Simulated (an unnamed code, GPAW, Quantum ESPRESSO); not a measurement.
**Angle-resolved view of the (100) face of bcc K (4-atom slab)**

How far below the vacuum do the levels of the (100) face of bcc K (4-atom slab) lie, and where along the normal do they sit?

Calculated with the unnamed code, Quantum ESPRESSO 7.5 and GPAW 26.7.0; DFT, LDA, plane-wave PAW, default files, scalar-relativistic, in the first sound run; inputs show where later runs differ.

The database entry behind the starting cell lists a temperature near 5 K, so it need not match the best structure at ambient conditions.

### Step 1. The structure

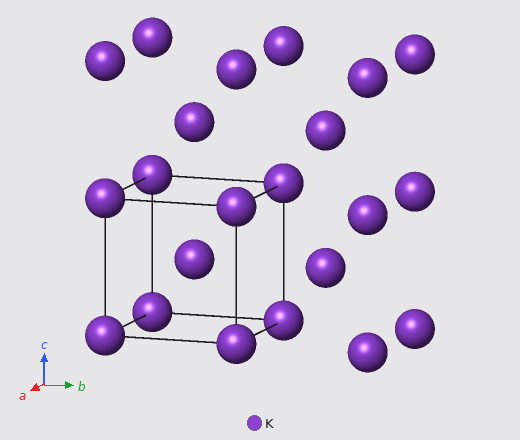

Start, viewed slightly off an axis; potassium purple. 1×2×2 cells are drawn. This picture shows the conventional cell, with its axes. Some periodic images of atoms are drawn too.

### Step 2. The crystal that the slab is cut from

The crystal itself, as given and without relaxation, is the reference for what the surface changes.

Contents of input.yaml:

```yaml
crystal:
  lattice:
    - [-2.6125, 2.6125, 2.6125]
    - [2.6125, -2.6125, 2.6125]
    - [2.6125, 2.6125, -2.6125]
  atoms:
    - { symbol: K, position: [0.0, 0.0, 0.0] }
kpoints:
  mp_grid: { grid: [12, 12, 12] }
scf:
  occupations: { method: fermi_dirac, width: 0.05 }
  n_extra_bands: 12
hamiltonian:
  xc: lda
  pseudopotentials: { kind: paw }
output:
  forces: true
  stress: true
  efg: { contact_densities: true }
  dos:
    projected: true
    de: 0.05
    e_range: [-30, 12]
    nscf_kmesh: { grid: [16, 16, 16] }
```

Run with:

```bash
dft run input.yaml --threads 4 --pin off --max-ram 12288MiB --backend cpu --events-out ev --progress --plain --runs-dir out
```

Numbers of over 12 decimals in the logs are rounded to 6 here.

What it wrote:

```text
scf.n_extra_bands = 12 over 5 filled bands (N_el = 9.0): the run solves 17 bands
Engine: dft, x86_64-unknown-linux-gnu
Pseudopotentials: kind: paw
Pseudopotential: K, paw, valence charge 9, recommended cutoff 420 eV (normal), K.paw
Functional definition: SPW92
  exchange = slater_x
  correlation = pw_c
Crystal: 1 atoms, lattice volume = 71.323 Å³
Basis set: ecut = 420 eV, 1433 PW (Γ)
Bands: 17, of which v1, the nominal top of the filled ones, is band 5 counted from 1 (4 counted from 0)
Symmetry: 48 space group operations
Space group: Im-3m (ITA 229), of the structure as read, at distance tolerance 4.1e-5 Å
k-points: 72 of 1728
Non-local potential: K, projectors of the file, l = 0: 3, l = 1: 2, l = 2: 2
PAW form: soft (Blöchl's): semilocal exchange-correlation on the pseudo side does not see the compensation charge
PAW frozen core: K, regenerated for the run's functional, and the local potential with it (the file was generated under x = pbe(κ = 0.804, μ = 0.219515), c = pbe(β = 0.066725))
PAW one-centre angular grid: K, 110 points (default); XC on 64 Gauss nodes
Initial density: superposition of atomic densities (neutral atoms: chi_scale 0, normalization atom), corrected by the library's trained network
Initial wavefunctions: pseudopotential atomic-orbital guess
Functional: x = slater, c = lda
SCF iter   1: F=—  HF=-1496.244109 eV  |F-HF|=—  |Δ(HF+E_count)|=         —  Δρ=3.29e-3  dr2=2.82e-3  ethr=1.77e-3  ⟨swp⟩=5.7  Hψ=7292  notcnv=0  defer=90
preconditioner: auto → Kerker (q_TF=auto, 1.932 Å⁻¹)  [metal: Δε(μ)=0.065 eV  Ē_g=7.683 eV  σ=0.050 eV  W_gap=0.31  n_scr=12 (ndim 8)  ℏωp=4.4 eV  f_vac=0.000  D(μ)=0.93/eV (n_scr^D=0)]
SCF iter   2: F=—  HF=-1496.243684 eV  |F-HF|=—  |Δ(HF+E_count)|=   4.25e-4  Δρ=1.75e-3  dr2=7.52e-4  ethr=3.14e-5  ⟨swp⟩=1.3  Hψ=1845  notcnv=0  defer=202
SCF iter   3: F=—  HF=-1496.243624 eV  |F-HF|=—  |Δ(HF+E_count)|=   5.97e-5  Δρ=2.16e-4  dr2=4.15e-5  ethr=8.36e-6  ⟨swp⟩=1.1  Hψ=905  notcnv=0  defer=202
SCF iter   4: F=—  HF=-1496.243633 eV  |F-HF|=—  |Δ(HF+E_count)|=   8.74e-6  Δρ=9.64e-5  dr2=6.66e-6  ethr=4.62e-7  ⟨swp⟩=2.4  Hψ=1224  notcnv=0  defer=202
SCF iter   5: F=—  HF=-1496.243641 eV  |F-HF|=—  |Δ(HF+E_count)|=   7.94e-6  Δρ=3.82e-5  dr2=1.06e-6  ethr=7.40e-8  ⟨swp⟩=2.0  Hψ=1230  notcnv=0  defer=202
SCF iter   6: F=-1496.243640 eV  HF=-1496.243641 eV  |F-HF|=6.66e-8  |Δ(HF+E_count)|=   4.07e-7  Δρ=8.48e-6  dr2=8.98e-8  ethr=1.11e-9  ⟨swp⟩=6.7  Hψ=6095  notcnv=0
SCF 1 converged in 6 iterations: F = -1496.243640 eV  dr2 = 8.98e-8
  greatest PAW one-centre occupation: 0.986 electrons in one spin orbital (limit 2), on the K atom at site 0 (counted from 0), in its partial waves of l = 0
NSCF: frozen V_eff on 145 k-points
SCF converged after 6 iterations
Free energy (F): -1496.243640 eV
Harris-Foulkes:  -1496.243641 eV  (|F-HF|=6.66e-8)
Internal energy: -1496.236338 eV  (E = F + TS)
E sigma→0 (E₀):  -1496.239989 eV
Entropy (-TS):   -0.007302 eV (-7.302 meV/atom)
Fermi energy:    1.678051 eV
--- Per-component energies (eV) ---
  E_band       = -142.461210
  E_kinetic    = 251.673609
  E_local      = -749.429768  (includes V_loc(G=0)·N_el)
  E_nonlocal   = 15.714957
  E_hartree    = 265.728852
  E_xc         = -131.277357
  E_vxc        = -161.309708  (∫ρ·V_xc dr)
  E_paw        = -742.712991  (= ΣΔE_a)
  E_vpaw       = -30.558961  (= ΣTr[D̂ρ^β])
  E_aug_tail   = -0.000003  (compensation charges beyond the density's cutoff)
  E_ewald      = -406.191138
  E_core_change = 0.257500  (= ΣΔE_core)
  E_smearing   = -0.007302  (= −TS)
  E_closure    = 0.000000  (closes the sum)
  Σ components = -1496.243640   (vs F -1496.243640, Δ=0.00e0)
--- Forces (eV/Å), atoms counted from 1 ---
  atom   1  K     -0.00000000     0.00000000     0.00000000
  max |Σ_I F_I| component: 4.93e-32 eV/Å
--- Stress (GPa, compression-positive) ---
       -0.385347      -0.000000       0.000000
       -0.000000      -0.385347       0.000000
       -0.000000      -0.000000      -0.385347
  P = ⅓ Tr σ = -0.3853 GPa (-3.853 kbar)
--- PAW observables at the nuclei: V_zz in 10²¹ V/m², potentials from the cell's mean, atoms counted from 1 ---
  atom   1  K  V_zz =    -0.000000   η = 0.0000   by run symmetry: forbidden
            electrostatic potential = -2058.428875 V   contact ρ = 34521.133296 e/Å³
--- Band table (eV; the first three rows and the last of 72) ---
  k-point 0: bands = [... 1 lower, -13.8011, -13.8011, -13.8011, -0.5203, 5.8741, 5.8741, 5.8741, 6.8161, ... 8 higher]
  k-point 1: bands = [... 1 lower, -13.8064, -13.8028, -13.8011, -0.4312, 5.7587, 5.7679, 5.9451, 6.6692, ... 8 higher]
  k-point 2: bands = [... 1 lower, -13.8209, -13.8077, -13.8010, -0.1683, 5.3004, 5.5158, 6.1559, 6.5708, ... 8 higher]
  k-point 71: bands = [... 1 lower, -13.8576, -13.8576, -13.8576, 3.3534, 3.3534, 5.2214, 5.2214, 5.2214, ... 8 higher]
```

The job ended after 2 s (4 threads of Intel Xeon Platinum 8488C (Sapphire Rapids), shared host; peak memory 0.49 GiB; 6.2 s of CPU time).

Reading the cycles: dr2 is the Hartree energy of the density residual (eV), the measure of convergence; HF is the Harris–Foulkes estimate of the energy, which meets the free energy F at convergence.

Numbers from this step:

```yaml
free_energy: -1496.2436 eV
energy_at_zero_smearing: -1496.2400 eV
smearing_term_ts: 0.007302 eV
fermi_energy: 1.678 eV
symmetry_operations: 48
pressure: -0.3853 GPa
zero_of_energy: Fermi level
share_of_occupied_states_in_no_projected_shell: 0.0038 of the occupied states in the window
dos_at_the_fermi_level: 0.7673 states/eV/cell
```

The DOS has structure finer than the step of the table below, so its rows give means over 2 eV, whole bins alone (the curve runs from -17.0 to 11.0 eV). Peaks (eV: height): total -15.5: 60; K 4s -15.5: 0.129, 0.4: 0.815; K 4p* 5.6: 5.47, 6.5: 6.88, 7.2: 3.56, 9.7: 4.11; K 3p -15.5: 59.9.

* holds the states left over by the projection beside any projected weight of its own. The DOS by E, zero at the Fermi level; means over each step; values in states/eV/cell:

| E (eV) | total | K 4s | K 4p* | K 3p |
| --- | --- | --- | --- | --- |
| -16 | 3.00 | 0.00644 | 0 | 2.99 |
| -14 | 0 | 0 | 0 | 0 |
| -12 | 0 | 0 | 0 | 0 |
| -10 | 0 | 0 | 0 | 0 |
| -8 | 0 | 0 | 0 | 0 |
| -6 | 0 | 0 | 0 | 0 |
| -4 | 0 | 0 | 0 | 0 |
| -2 | 0.183 | 0.181 | 0.00283 | 0 |
| 0 | 0.772 | 0.612 | 0.161 | 0 |
| 2 | 1.46 | 0.112 | 1.35 | 0 |
| 4 | 2.01 | 0.0439 | 1.97 | 0 |
| 6 | 2.95 | 0.0267 | 2.92 | 0 |
| 8 | 1.65 | 0.00374 | 1.65 | 0 |

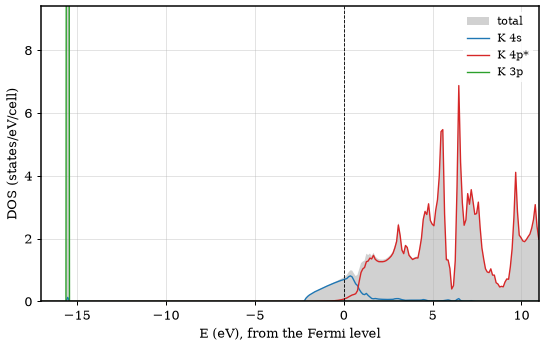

DOS against E. The peaks of deep states run off the scale.

Simulated valence spectra by photon energy, shown to 13 eV, since a deeper line would dwarf them at some energies; the 100 % can be that line's tail at the edge; this run's widths, added to any smearing of the DOS itself: Gaussian 0.35 eV, Lorentzian 0.2 eV plus 0.05 an eV of depth. Intensity against binding energy, zero at the Fermi level; values in % of the maximum within 13 eV:

| binding energy (eV) | 21.2 eV | 60 eV | 1486.7 eV | 9251.7 eV |
| --- | --- | --- | --- | --- |
| 0 | 60.4 | 59.6 | 37.1 | 60.4 |
| 2 | 28.9 | 30.9 | 20.2 | 29.8 |
| 4 | 0.825 | 5.89 | 5.58 | 2.01 |
| 6 | 0.279 | 7.74 | 7.64 | 2.02 |
| 8 | 0.141 | 12.1 | 12.1 | 2.92 |
| 10 | 0.0849 | 22.2 | 22.2 | 5.23 |
| 12 | - | 54.1 | 54.1 | 12.6 |

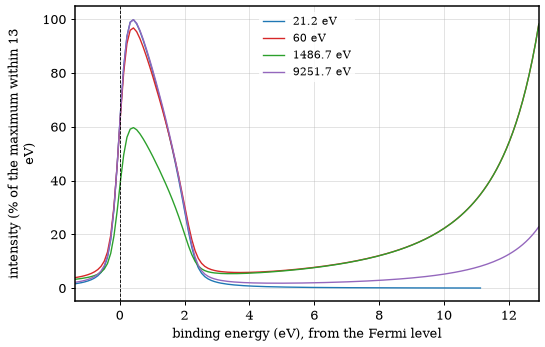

Intensity, plotted against binding energy.

Maxima picked by a test of local sharpness, so broad peaks and shoulders can be missing; peaks within 0.45 eV of a curve's cut are left out. Valence peaks, by row:

| photon energy (eV) | binding energy (eV) | height (% of the maximum within 13 eV) | main shell | its share (%) |
| --- | --- | --- | --- | --- |
| 21.2 | 0.4 | 100 | K 4s | 98.87 |
| 60 | 15.5 | 2630 | K 3p | 99.95 |
| 60 | 0.4 | 96.93 | K 4s | 95.71 |
| 1487 | 15.5 | 2631 | K 3p | 99.97 |
| 1487 | 0.4 | 59.8 | K 4s | 94.26 |
| 9252 | 15.55 | 610.9 | K 3p | 99.76 |
| 9252 | 0.4 | 100 | K 4s | 99.2 |

The spectra weight each projected shell by its atomic cross section (Dirac–Hartree–Slater) and angular factor, for linear light with the analyser at 0° from the polarisation. Broadening, on top of any smearing of the DOS itself: a Gaussian of 0.35 eV and a Lorentzian of 0.2 eV plus 0.05 times the binding energy (full widths), Fermi edge at 300 K. Curves are cut 10 eV under the photon energy, above any shell that the free atom's threshold puts out of reach, or at the lower edge of the window: 11.2 eV at 21.2 eV, 17.1 eV at 60 eV, 17.1 eV at 1486.7 eV and 17.1 eV at 9251.7 eV. Dipole terms alone, which is rough above 3 keV; no background, satellites or final-state effects.

Share of each shell in the spectrum's area (%), by photon energy:

| shell | 21.2 eV | 60 eV | 1486.7 eV | 9251.7 eV |
| --- | --- | --- | --- | --- |
| K 4s | 99.2 | 3.8 | 2.3 | 15.3 |
| K 3p | 0.0 | 96.2 | 97.7 | 84.7 |

Cross sections used, in Mb an electron:

| shell | 21.2 eV | 60 eV | 1486.7 eV | 9251.7 eV |
| --- | --- | --- | --- | --- |
| K 4s | 0.052 | 0.018 | 9.0e-5 | 1.1e-6 |
| K 3p | - | 0.18 | 8.2e-4 | 2.1e-6 |

At the Fermi level the DOS is 0.77 states/eV a cell, and on the broadened curves K 4s holds 90 % of the total there.

### Step 3. Relaxation

System of this step: K. The cell holds 4 atoms: 4 K. Its edges and angles: a = 5.225 Å, b = 5.225 Å, c = 20.837 Å, α = 90.0°, β = 90.0°, γ = 90.0°. It derives from K. How the cell was made: stoichiometric; both faces alike. Regions: L1, 1 atom (1 K); L2, 1 atom (1 K); L3, 1 atom (1 K); rest, 1 atom (1 K). Vacuum lies along c.

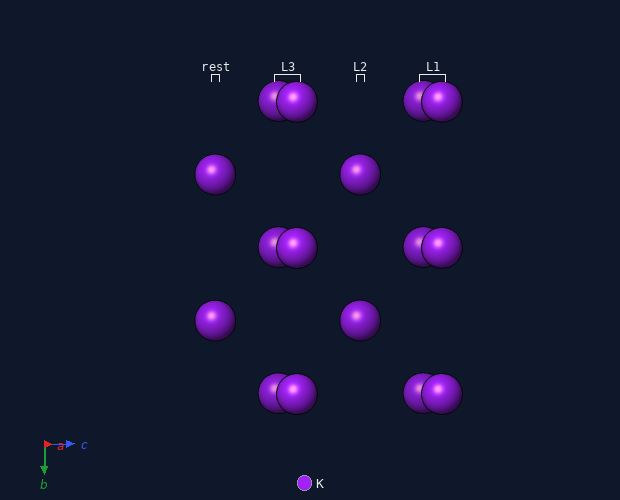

The cell of this step (potassium purple). 1×2×1 cells are drawn. Some periodic images of atoms are drawn too.

Levels and vacuum steps follow bond lengths, so the atoms are relaxed first. 2 atoms are held to stand for the bulk.

Contents of input.yaml:

```yaml
crystal:
  lattice:
    - [5.225, 0.0, 0.0]
    - [0.0, 5.225, 0.0]
    - [0.0, 0.0, 20.8375]
  atoms:
    - { symbol: K, position: [1.0, 1.0, 0.688062388] }
    - { symbol: K, position: [0.5, 0.5, 0.562687463] }
    - { symbol: K, position: [1.0, 1.0, 0.437312537] }
    - { symbol: K, position: [0.5, 0.5, 0.311937612] }
kpoints:
  mp_grid: { grid: [6, 6, 1] }
scf:
  occupations: { method: fermi_dirac, width: 0.05 }
  n_extra_bands: 8
hamiltonian:
  xc: lda
  pseudopotentials: { kind: paw }
output:
  forces: true
  write_potential: true
  volumetric_format: []
relax:
  f_tol: 0.03
  max_steps: 45
  constraints: [{ sites: [1, 2] }]
```

What it wrote:

```text
[...]
Crystal: 4 atoms, lattice volume = 568.877 Å³
Basis set: ecut = 420 eV, 11149 PW (Γ)
Bands: 26, of which v1, the nominal top of the filled ones, is band 18 counted from 1 (17 counted from 0)
Symmetry: 16 space group operations
[...]
k-points: 10 of 36
[...]
SCF iter   1: F=—  HF=-5984.486856 eV  |F-HF|=—  |Δ(HF+E_count)|=         —  Δρ=2.25e-3  dr2=1.30e-2  ethr=1.77e-3  ⟨swp⟩=9.6  Hψ=1536  notcnv=0
[...]
SCF iter   6: F=-5984.485609 eV  HF=-5984.485609 eV  |F-HF|=7.99e-8  |Δ(HF+E_count)|=   3.29e-6  Δρ=5.09e-6  dr2=4.08e-7  ethr=3.85e-8  ⟨swp⟩=9.2  Hψ=1887  notcnv=0
SCF 1 converged in 6 iterations: F = -5984.485609 eV  dr2 = 4.08e-7
[...]
relax step   1: F+E_penalty+E_count = -5984.48560916 eV  Δ(F+E_penalty+E_count) = +0.000e0 eV  max|allowed force component| = 3.994e-2 eV/Å  Δτ_max = 0.0000 Å  (6 SCF iters, dr2 threshold 2.25e-5 eV, accepted)
[...]
iter 1 solved again at ethr=3.01e-7 eV; its pass at ethr=3.10e-3 eV (dr2=1.08e-4 eV) is discarded
[...]
SCF iter   5: F=-5984.486838 eV  HF=-5984.486838 eV  |F-HF|=2.25e-9  |Δ(HF+E_count)|=   9.45e-9  Δρ=1.07e-6  dr2=1.25e-8  ethr=2.78e-10  ⟨swp⟩=7.9  Hψ=1387  notcnv=0
SCF 2 converged in 5 iterations: F = -5984.486838 eV  dr2 = 1.25e-8
relax step   2: F+E_penalty+E_count = -5984.48683832 eV  Δ(F+E_penalty+E_count) = -1.229e-3 eV  max|allowed force component| = 3.697e-2 eV/Å  Δτ_max = 0.0160 Å  (5 SCF iters, accepted)
SCF iter   1: F=—  HF=-5984.495859 eV  |F-HF|=—  |Δ(HF+E_count)|=         —  Δρ=1.28e-3  dr2=1.94e-2  ethr=4.15e-4  ⟨swp⟩=6.2  Hψ=1113  notcnv=0  defer=4
[...]
SCF iter   7: F=-5984.494118 eV  HF=-5984.494118 eV  |F-HF|=1.74e-9  |Δ(HF+E_count)|=   7.50e-8  Δρ=9.63e-7  dr2=2.32e-8  ethr=2.78e-10  ⟨swp⟩=8.5  Hψ=1428  notcnv=0
SCF 3 converged in 7 iterations: F = -5984.494118 eV  dr2 = 2.32e-8
relax step   3: F+E_penalty+E_count = -5984.49411797 eV  Δ(F+E_penalty+E_count) = -7.280e-3 eV  max|allowed force component| = 5.569e-4 eV/Å  Δτ_max = 0.1983 Å  (7 SCF iters, accepted)
NSCF: frozen V_eff on 10 k-points
the band table was solved once a step of the walk had ended and its energy, with any forces and stress, was formed, with the checks that follow a solve (1696 applications of the Hamiltonian). They found nothing against the state; the energy, forces and stress were not computed again (output.eigenvalues in the input reference)
SCF converged after 7 iterations
Free energy (F): -5984.494118 eV
[...]
Internal energy: -5984.454410 eV  (E = F + TS)
E sigma→0 (E₀):  -5984.474264 eV
Entropy (-TS):   -0.039708 eV (-9.927 meV/atom)
Fermi energy:    -0.265514 eV
[...]
--- Forces (eV/Å), atoms counted from 1 ---
  atom   1  K      0.00000000     0.00000000     0.00055686
  atom   2  K      0.00000000     0.00000000    -0.06643838
  atom   3  K      0.00000000     0.00000000     0.06643838
  atom   4  K      0.00000000     0.00000000    -0.00055686
  max |Σ_I F_I| component: 2.71e-18 eV/Å
--- Band table (eV; the first three rows and the last of 10) ---
  k-point 0: bands = [... 14 lower, -15.7706, -15.7706, -2.3171, -1.6059, -0.5476, 0.4283, 1.1962, 1.4489, ... 4 higher]
  k-point 1: bands = [... 14 lower, -15.7729, -15.7725, -2.1415, -1.4392, -0.3985, 0.5613, 1.0985, 1.3310, ... 4 higher]
  k-point 2: bands = [... 14 lower, -15.7761, -15.7760, -1.6311, -0.9567, 0.0218, 0.1550, 0.7609, 0.9444, ... 4 higher]
  k-point 9: bands = [... 14 lower, -15.7752, -15.7752, 0.3107, 0.3107, 0.5341, 0.5341, 0.9729, 0.9729, ... 4 higher]
--- Relaxed structure (3 steps of the walk, 3 accepted, 0 SCFs on fresh bases) ---
  F+E_penalty+E_count = -5984.49411797 eV   max|allowed force component| = 5.569e-4 eV/Å
  atoms:
    - { symbol: K, position: [1.0, 1.0, 0.677778] }
    - { symbol: K, position: [0.5, 0.5, 0.562687463] }
    - { symbol: K, position: [1.0, 1.0, 0.437313] }
    - { symbol: K, position: [0.5, 0.5, 0.322222] }
```

It took 4.8 s on 4 threads; peak memory 0.85 GiB; 17 s of CPU time.

Relaxation path:

| step | energy less that of the first step (eV) | largest force component (eV/Å) |
| --- | --- | --- |
| 1 | 0.0000 | 0.0399 |
| 2 | -0.0012 | 0.0370 |
| 3 | -0.0085 | 0.0006 |

The run keeps the 16 symmetry operations that it works with, so distortions that break them were not tested.

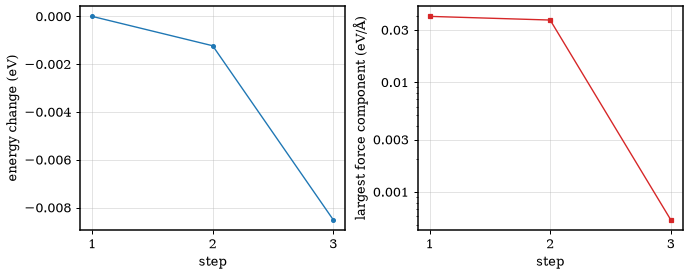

Energy and largest force along the relaxation.

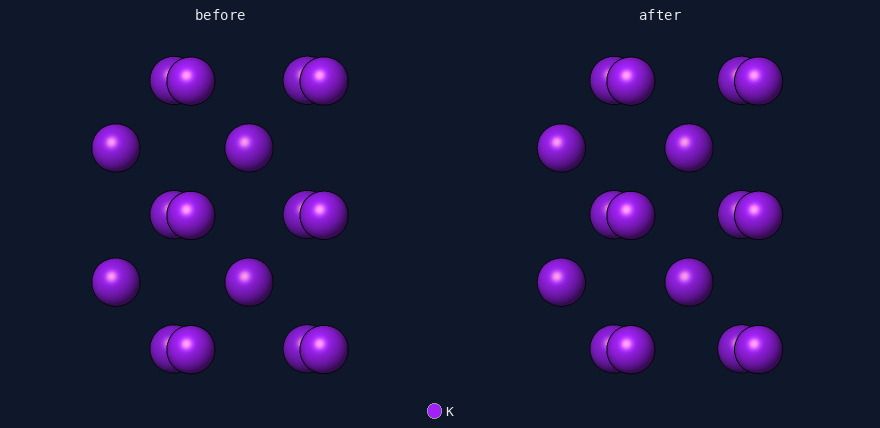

Before and after, at one scale.

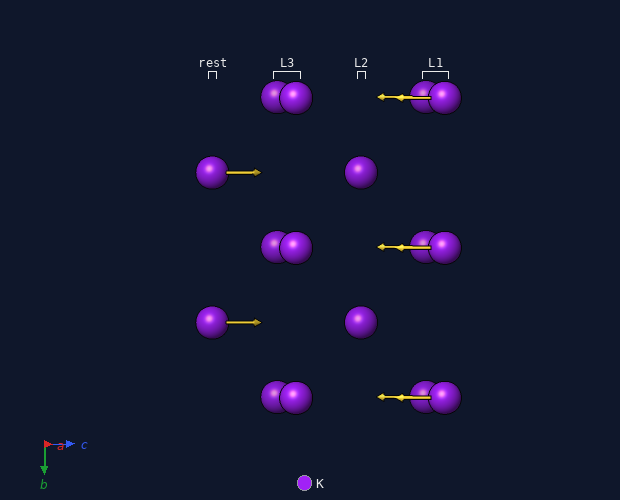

Displacements in the relaxation, exaggerated; the longest in the cell stands for 0.21 Å. 1×2×1 cells are drawn. Some periodic images of atoms are drawn too.

The atoms that moved most (Å):

| atom | dx | dy | dz | length |
| --- | --- | --- | --- | --- |
| K4 | 0.000 | 0.000 | 0.214 | 0.214 |
| K1 | 0.000 | 0.000 | -0.214 | 0.214 |

The relaxed structure:

```xyz
4
Lattice="5.2250 0.0000 0.0000 0.0000 5.2250 0.0000 0.0000 0.0000 20.8375" Properties=species:S:1:pos:R:3
K     5.2250    5.2250   14.1232
K     2.6125    2.6125   11.7250
K     5.2250    5.2250    9.1125
K     2.6125    2.6125    6.7143
```

This step gave:

```yaml
free_energy: -5984.4941 eV
energy_at_zero_smearing: -5984.4743 eV
smearing_term_ts: 0.03971 eV
fermi_energy: -0.2655 eV
symmetry_operations: 16
work_function_upper_face: 2.416 eV
work_function_lower_face: 2.416 eV
```

The relaxation ends 2.1 meV an atom lower, with a largest force component of 5.6e-4 eV/Å on the free atoms.

(Continued in part 2 of 7.)

[Logs are printed without paths, hosts, clocks, repeated set-up lines and the standing remarks that a program may print on its own settings, such as how far it seeks lower states.]

[Hosts, paths, dates, database ids (printed as entryN), source tags and the programs' standing remarks are cut or masked in the printed files.]

[Maps of the electrostatic potential energy from the unnamed code leave out the sawtooth potential of an applied field or a dipole correction, so their vacuum need not be flat; work functions include it.]
